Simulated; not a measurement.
# BaSnF6 (R-3): Ba_Sn, q = −1, part 2 of 2

How does the lattice of BaSnF6 (R-3) respond to Ba_Sn at charge −1, and which states lie at the filling edge? The model is a cell of 64 host atoms with 1 Sn taken out and 1 Ba put in.

Plane-wave PAW DFT, PBEsol and LDA; relaxation and single points of a defect supercell at fixed charge in a uniform background.

So far: Starting point; Geometry, PBEsol.

## (3) Single point

Level of this step: plane-wave PAW DFT, PBEsol; single point of a charged defect supercell on the structure relaxed with PBEsol.

The relaxed structure is kept and the sampling changed to a 2×2×2 shifted mesh. This run also reports how far each state near the gap is spread, and the spin density at the nuclei.

The sampling is now a 2×2×2 shifted mesh.

qm1_M1.point/input.yaml

```yaml
crystal:
  checkpoint: "../qm1_M1.relax.run"
  host: checkpoint
total_charge: -1
basis:
  ecutwfc: 420
  xc_grid: 2
hamiltonian:
  xc: pbesol
kpoints:
  mp_grid: { grid: [2, 2, 2], shift: [0.5, 0.5, 0.5] }
magnetization:
  spin_polarized: true
  initial_magnetization: 1
  spin_locking: { lock_magnetization: hard }
scf:
  occupations: { method: fermi_dirac, width: 0.01 }
  max_iter: 100
output:
  forces: true
  eigenvalues: true
  charged_corrections:
    epsilon: [2.44, 2.44, 2.55]
    static_epsilon: [10.54, 10.54, 10.08]
    defect_position: [0.75, 0.75, 0.75]
  eigenstates: { localisation: true }
  populations: true
  efg: {}
checkpoint:
  read: "../qm1_M1.relax.run"
  write: "../qm1_M1.point.run"
  compress: false
  write_wavefunctions: false
  write_every: 100000
```

Run with:

```sh
> dft run input.yaml --threads 4 --pin off --max-ram 7536MiB --backend cpu --events-out ev --progress --plain --runs-dir out
```

Numbers of over 12 decimals in the logs are rounded to 6 here.

Log:

```text
[...]
crystal.checkpoint: the structure is that of <dir>, a `relax` run, at its step 7: its result, under pbesol at a charge of -1 e; 64 atoms read, 0 with a starting moment; crystal.structure_sha256 for this input is
Sn, Ba: output.efg is read without spin–orbit coupling, which moves field gradients at and beside such atoms by some per cent and up to a factor of two; PAW files take it under magnetization.noncollinear and magnetization.spin_orbit
[...]
Crystal: 64 atoms, lattice volume = 935.830 Å³
Basis set: ecut = 420 eV, 18341 PW (Γ), exchange–correlation on 144×144×144 points (8 copies of the dense FFT grid, shifted against one another)
Bands: 327, of which v1, the nominal top of the filled ones, is band 263 counted from 1 (262 counted from 0)
Symmetry: 1 space group operations
[...]
k-points: 4 of 8 (time reversal used)
[...]
Starting moments: Σ|m| = 1 μB on 64 of 64 sites; this step starts from the density that it was given
[...]
SCF iter   7: F=-132888.950859 eV  HF=-132888.950859 eV  |F-HF|=2.07e-9  |Δ(HF+E_count)|=   2.85e-9  Δρ=5.04e-7 (↑5.04e-7 ↓4.55e-7)  dr2=4.34e-9  dr2_m=7.59e-10  M=1.000 μB ∫|m|=1.088 μB  ethr=1.90e-11  ⟨swp⟩=7.5  Hψ=9262  notcnv=0
SCF 1 converged in 7 iterations: F = -132888.950859 eV  dr2 = 4.34e-9
[...]
SCF converged after 7 iterations
Stability checked in part: among states of this total moment the steps that led to this state did not find it unstable. No probe was made; neither looks for a lower state of another moment (fixed_total_moment; see scf.lower_state_search)
Magnetization: 1.0000 μB (263.0000 up, 262.0000 down)
Absolute magnetization: 1.0865 μB (∫|ρ↑−ρ↓|, with the PAW one-centre terms)
[...]
Per-site moments (μB) at R_I (Å): [(-0.000804238, 1.102172), (9.975016973999428e-6, 0.816456), (0.000204347, 0.816456), [... 61 left out ...]
Free energy (F): -132888.950859 eV
[...]
Internal energy: -132888.950859 eV  (E = F + TS)
E sigma→0 (E₀):  -132888.950859 eV
Entropy (-TS):   -0.000000 eV (-0.000 meV/atom)
Fermi energy:    4.317678 (↑ 6.549108, ↓ 4.317678) eV
[...]
--- Forces (eV/Å), atoms counted from 1 ---
  atom   1  Ba     0.00023812    -0.00016154     0.01148021
  atom   2  Sn    -0.00077546     0.00118711     0.00088285
  [... 26 atoms left out ...]
  atom  29  F      0.00736195     0.00085867     0.00487697
  [... 17 atoms left out ...]
  atom  47  F     -0.00457111     0.00615585     0.00405548
  [... 6 atoms left out ...]
  atom  54  F     -0.00221274    -0.00694238     0.00443538
  [... 3 atoms left out ...]
  atom  58  Ba     0.00063046     0.00054452    -0.00108646
  atom  59  F      0.00237010     0.00209138     0.00416953
  atom  60  F     -0.00365074     0.00022990     0.00458328
  atom  61  F     -0.00061506     0.00272580    -0.00333648
  atom  62  F      0.00251169    -0.00114568    -0.00414096
  atom  63  F     -0.00261023    -0.00205481    -0.00352307
  atom  64  F     -0.00018041    -0.00275090     0.00336648
  max |Σ_I F_I| component: 9.87e-6 eV/Å
--- PAW observables at the nuclei: V_zz in 10²¹ V/m², potentials from the cell's mean, atoms counted from 1 ---
  [... 56 lines on atoms farther from the defect left out ...]
  atom  29  F  V_zz =   +11.354667   η = 0.3051   by run symmetry: allowed
            electrostatic potential = -738.475409 V   contact ρ = 3110.140335 e/Å³   contact ρ_s (e/Å³): all electrons -0.003303, valence -0.003436
  [... 34 lines on atoms farther from the defect left out ...]
  atom  47  F  V_zz =   +11.356829   η = 0.3055   by run symmetry: allowed
[...]
atom  54  F  V_zz =   +11.358949   η = 0.3060   by run symmetry: allowed
[...]
atom  58  Ba V_zz =   +35.629528   η = 0.0004   by run symmetry: allowed
[...]
atom  59  F  V_zz =    +6.429303   η = 0.6844   by run symmetry: allowed
[...]
atom  60  F  V_zz =    +6.408948   η = 0.6860   by run symmetry: allowed
[...]
atom  61  F  V_zz =    +6.431233   η = 0.6840   by run symmetry: allowed
[...]
atom  62  F  V_zz =    +6.423944   η = 0.6845   by run symmetry: allowed
[...]
atom  63  F  V_zz =    +6.406020   η = 0.6861   by run symmetry: allowed
[...]
atom  64  F  V_zz =    +6.430060   η = 0.6841   by run symmetry: allowed
[...]
F Makov-Payne    = n/a  (the rows are of the electrons' constant alone; dft place-levels tells what screens the charge)
[...]
--- Band table (eV; the first three rows and the last of 8) ---
[...]
[... further k-points left out ...]
--- Löwdin populations: 64 sites ---
  site symbol       q [e]    m [muB]
     0     Ba      8.1943    -0.0004
     1     Sn     12.0666    -0.0000
  [... 26 atoms left out ...]
    28      F      7.5734     0.0001
  [... 17 atoms left out ...]
    46      F      7.5734     0.0001
  [... 6 atoms left out ...]
    53      F      7.5734     0.0001
  [... 3 atoms left out ...]
    57     Ba      8.0799     0.1128
    58      F      7.6716     0.1404
    59      F      7.6721     0.1399
    60      F      7.6717     0.1404
    61      F      7.6718     0.1402
    62      F      7.6722     0.1398
    63      F      7.6717     0.1403
  spilling = 0.005918 (of n_electrons = 525.000000)
```

The job ended after 3.1 min (4 threads of Arm Neoverse V2, shared host; peak memory 5.9 GiB).

Under PBEsol at a 2×2×2 shifted mesh the largest force component on this structure is 0.01 eV/Å.

States next to the filling edge at the first k-point, on the run's own zero (eigenstates.tsv). The participation number counts the atoms that a state is spread over, of 64; bands count from 0.

| spin | band | energy (eV) | occupation | participation | largest share on | share |
| --- | --- | --- | --- | --- | --- | --- |
| down | 256 | 3.797 | 1.00 | 9.2 | F61 | 0.21 |
| down | 257 | 3.797 | 1.00 | 9.2 | F60 | 0.18 |
| down | 258 | 3.878 | 1.00 | 8.6 | F63 | 0.14 |
| down | 259 | 3.907 | 1.00 | 8.1 | F60 | 0.15 |
| down | 260 | 4.165 | 1.00 | 6.7 | F60 | 0.24 |
| down | 261 | 4.165 | 1.00 | 6.7 | F64 | 0.22 |
| down | 262 | 4.475 | 0.00 | 8.5 | F59 | 0.13 |
| down | 263 | 9.161 | 0.00 | 42.8 | Sn42 | 0.05 |
| down | 264 | 9.477 | 0.00 | 17.7 | Sn42 | 0.16 |
| down | 265 | 9.477 | 0.00 | 17.7 | Sn26 | 0.16 |
| down | 266 | 9.599 | 0.00 | 13.0 | Sn2 | 0.21 |
| up | 257 | 3.668 | 1.00 | 10.0 | F60 | 0.18 |
| up | 258 | 3.776 | 1.00 | 9.0 | F63 | 0.14 |
| up | 259 | 3.801 | 1.00 | 8.4 | F60 | 0.14 |
| up | 260 | 3.877 | 1.00 | 9.2 | F64 | 0.18 |
| up | 261 | 3.877 | 1.00 | 9.2 | F63 | 0.17 |
| up | 262 | 4.078 | 1.00 | 9.0 | F59 | 0.13 |
| up | 263 | 9.158 | 0.00 | 42.9 | Sn42 | 0.05 |
| up | 264 | 9.475 | 0.00 | 17.7 | Sn42 | 0.16 |
| up | 265 | 9.475 | 0.00 | 17.7 | Sn26 | 0.16 |
| up | 266 | 9.598 | 0.00 | 13.0 | Sn2 | 0.21 |
| up | 267 | 9.741 | 0.00 | 17.5 | Sn18 | 0.17 |

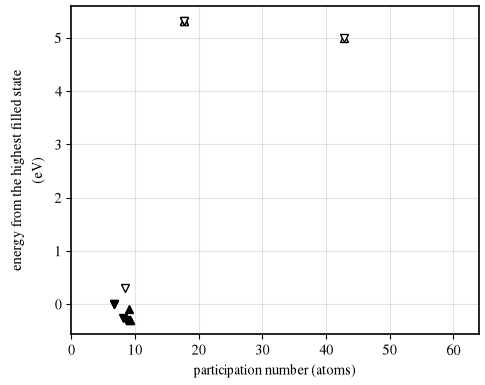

States next to the filling edge at the first k-point: energy against spread. Filled marks are occupied, open marks empty; triangles up and down are the spins.

Under PBEsol at the first k-point of a 2×2×2 shifted mesh, the highest filled state is spin down, spread over 7 of 64 atoms, and the lowest empty one, 0.31 eV above it, is spin down, spread over 8 of 64 atoms.

Löwdin populations of the atoms near the centre, and their excess over far atoms of the same element, which can also hold differences between inequivalent host sites (the log counts sites from 0):

| atom | distance from the centre (Å) | electrons | excess |
| --- | --- | --- | --- |
| Ba58 | 0.01 | 8.080 | - |
| F60 | 2.40 | 7.672 | 0.104 |
| F64 | 2.40 | 7.672 | 0.103 |
| F59 | 2.40 | 7.672 | 0.103 |
| F63 | 2.41 | 7.672 | 0.104 |
| F61 | 2.41 | 7.672 | 0.103 |
| F62 | 2.41 | 7.672 | 0.104 |
| F47 | 3.56 | 7.573 | 0.005 |

The largest moments in the atoms' spheres: F61 0.14, F59 0.14, F64 0.14, F62 0.14, F60 0.14, F63 0.14 μB.

Contact couplings A = (2/3) μ0 ge μB gN μN ρs / (2S h), for each element's most abundant magnetic isotope:

| atom | isotope | distance from the centre (Å) | contact spin density (e/Å³) | A (MHz) |
| --- | --- | --- | --- | --- |
| F64 | 19F | 2.40 | 0.0399 | 24.9 |
| F62 | 19F | 2.41 | 0.0399 | 24.9 |
| F59 | 19F | 2.40 | 0.0399 | 24.9 |
| F61 | 19F | 2.41 | 0.0399 | 24.9 |
| F63 | 19F | 2.41 | 0.0398 | 24.8 |
| F60 | 19F | 2.40 | 0.0397 | 24.8 |
| Ba58 | 137Ba | 0.01 | -0.210 | -15.6 |
| F21 | 19F | 4.71 | 0.0124 | 7.8 |
| F36 | 19F | 4.72 | 0.0124 | 7.8 |
| F15 | 19F | 4.71 | 0.0124 | 7.7 |

## (4) Single point, LDA

LDA on the same structure is run to see how far the result rests on the functional, though not on the errors that semilocal functionals share; the sampling changes too, to one point at (¼, ¼, ¼), so differences hold both changes. This run also reports how far each state near the gap is spread, and the spin density at the nuclei.

The sampling is now one point at (¼, ¼, ¼).

qm1_M1.lda/input.yaml, as its differences from qm1_M1.point/input.yaml of step 3:

```diff
@@ -8,5 +8,5 @@
 hamiltonian:
-  xc: pbesol
+  xc: lda
 kpoints:
-  mp_grid: { grid: [2, 2, 2], shift: [0.5, 0.5, 0.5] }
+  mp_grid: { grid: [1, 1, 1], shift: [0.25, 0.25, 0.25] }
 magnetization:
@@ -29,4 +29,3 @@
 checkpoint:
-  read: "../qm1_M1.relax.run"
-  write: "../qm1_M1.point.run"
+  write: "../qm1_M1.lda.run"
   compress: false
```

Log:

```text
[...]
Crystal: 64 atoms, lattice volume = 935.830 Å³
Basis set: ecut = 420 eV, 18341 PW (Γ), exchange–correlation on 144×144×144 points (8 copies of the dense FFT grid, shifted against one another)
Bands: 327, of which v1, the nominal top of the filled ones, is band 263 counted from 1 (262 counted from 0)
Symmetry: 1 space group operations
[...]
k-points: 1
[...]
Starting moments: Σ|m| = 1 μB on 64 of 64 sites
[...]
SCF iter   1: F=—  HF=-131376.748167 eV  |F-HF|=—  |Δ(HF+E_count)|=         —  Δρ=6.12e-2 (↑5.95e-2 ↓6.12e-2)  dr2=1.38e2  dr2_m=1.88e-1  M=1.000 μB ∫|m|=1.080 μB  β_m=0.30  ethr=3.10e-3  ⟨swp⟩=13.0  Hψ=4356  notcnv=0  defer=66
[...]
atom  61  F  V_zz =    +6.221701   η = 0.6753   by run symmetry: allowed
[...]
atom  62  F  V_zz =    +6.214384   η = 0.6757   by run symmetry: allowed
[...]
atom  63  F  V_zz =    +6.196517   η = 0.6774   by run symmetry: allowed
[...]
atom  64  F  V_zz =    +6.220474   η = 0.6754   by run symmetry: allowed
[...]
--- Band table (eV) ---
[...]
--- Löwdin populations: 64 sites ---
  site symbol       q [e]    m [muB]
     0     Ba      8.2013    -0.0003
     1     Sn     12.0961     0.0001
  [... 26 atoms left out ...]
    28      F      7.5655     0.0001
  [... 17 atoms left out ...]
    46      F      7.5655     0.0001
  [... 6 atoms left out ...]
    53      F      7.5655     0.0001
  [... 3 atoms left out ...]
    57     Ba      8.0844     0.1140
    58      F      7.6678     0.1388
    59      F      7.6682     0.1383
    60      F      7.6678     0.1388
    61      F      7.6679     0.1387
    62      F      7.6683     0.1382
    63      F      7.6679     0.1387
  spilling = 0.006077 (of n_electrons = 525.000000)
[key lines of the parts left out:]
SCF converged after 19 iterations
Magnetization: 1.0000 μB (263.0000 up, 262.0000 down)
Free energy (F): -131329.960351 eV
Fermi energy:    4.001887 (↑ 6.264383, ↓ 4.001848) eV
```

Wall time 86 s (4 threads); peak memory 3.1 GiB.

Under LDA at one point at (¼, ¼, ¼) the largest force component on this structure is 0.16 eV/Å, so it isn't at rest in these settings.

Under LDA at one point at (¼, ¼, ¼), the highest filled state is spin down, spread over 7 of 64 atoms, and the lowest empty one, 0.30 eV above it, is spin down, spread over 9 of 64 atoms.

The largest moments in the atoms' spheres: F61 0.13, F59 0.13, F64 0.13, F62 0.13, F60 0.13, F63 0.13 μB.

Contact couplings A = (2/3) μ0 ge μB gN μN ρs / (2S h), for each element's most abundant magnetic isotope:

| atom | isotope | distance from the centre (Å) | contact spin density (e/Å³) | A (MHz) |
| --- | --- | --- | --- | --- |
| F64 | 19F | 2.40 | 0.0332 | 20.7 |
| F62 | 19F | 2.41 | 0.0332 | 20.7 |
| F59 | 19F | 2.40 | 0.0332 | 20.7 |
| F61 | 19F | 2.41 | 0.0332 | 20.7 |
| F63 | 19F | 2.41 | 0.0331 | 20.7 |

From the caveats of place-levels on the PBEsol run of this state at a 2×2×2 shifted mesh, each cut to its opening words:

- charge −1 (1 μB): it parts from the run at its places by a charge that spreads by about 1.7 Å along one vector (1.7 Å or more is wide), by the spins about the atoms, where the [...]
- charge −1 (1 μB): its alignment with the host at atomic sites is doubtful: the mean over the far sites moves by -0.0663 eV from their farther parts to their nearer, more than [...]

## (5) Outcome

```
charge                                                                  : −1
total moment                                                            : 1.00 μB, locked in the input
energy gained in the first finished relaxation of this state as set up  : 8.98 eV, from the randomly displaced start
largest displacement from the ideal sites (PBEsol)                      : 0.48 Å
neighbours of Ba58 (PBEsol)                                             : F 2.40, F 2.40, F 2.40, F 2.40, F 2.41, F 2.41 Å
correction by place-levels, image charge and alignment (PBEsol)         : 0.11 eV
move of Ba58 off its site                                               : 0.00 Å
highest filled state at the first k-point (PBEsol, 2×2×2 shifted mesh)  : spin down, spread over 7 of 64 atoms
lowest empty state at the first k-point (PBEsol, 2×2×2 shifted mesh)    : 0.31 eV above it, spin down, spread over 8 of 64 atoms
largest moment in an atom's sphere (PBEsol, 2×2×2 shifted mesh)         : 0.14 μB on F61; 5 others come within a tenth of that
largest contact hyperfine coupling (PBEsol, 2×2×2 shifted mesh)         : 25 MHz (19F, F64)
highest filled state at the first k-point (LDA, one point at (¼, ¼, ¼)) : spin down, spread over 7 of 64 atoms
lowest empty state at the first k-point (LDA, one point at (¼, ¼, ¼))   : 0.30 eV above it, spin down, spread over 9 of 64 atoms
largest moment in an atom's sphere (LDA, one point at (¼, ¼, ¼))        : 0.13 μB on F61; 5 others come within a tenth of that
```

What this shows: At charge −1 the cell relaxes by 8.98 eV from its start (a figure that depends in part on that start) in its first finished relaxation; after the last one (PBEsol) atoms stand up to 0.48 Å from the ideal sites; at the first k-point (PBEsol, 2×2×2 shifted mesh) the highest filled state is spread over 7 of 64 atoms and the lowest empty one lies 0.31 eV above it. place-levels (PBEsol) holds charge −1 at 1 μB, and puts (0/−1) at 0.85 eV and (−1/−2) at 1.77 eV above the valence top, with a gap of 5.25 eV. The energy fell by 8.983 eV from the randomly displaced start; against the sites as typed, F59 ends farthest off, by 0.48 Å, once the mean shift is taken out. Against a neutral run at the same places, place-levels reads the difference in charge as wide (1.69 Å where it is widest against the cell, wide from 1.68 Å); the carrier so read can be that of either run. What this leaves open (PBEsol results): PBEsol makes the gap too small and tends to spread out bound carriers; spin–orbit coupling, which can matter with heavy atoms, is left out.

[Logs are printed without paths, hosts, clocks, repeated set-up lines and the standing remarks that a program may print on its own settings, such as how far it seeks lower states.]

[Hosts, paths, dates, database ids (printed as entryN), source tags and the programs' standing remarks are cut or masked in the printed files.]

[A defect's name tells the site on which it was built; relaxed atoms can leave that site.]

[For some hosts the program warned that the k-mesh of the response run may be too coarse for force constants and the static dielectric constant; such warnings are not shown here.]
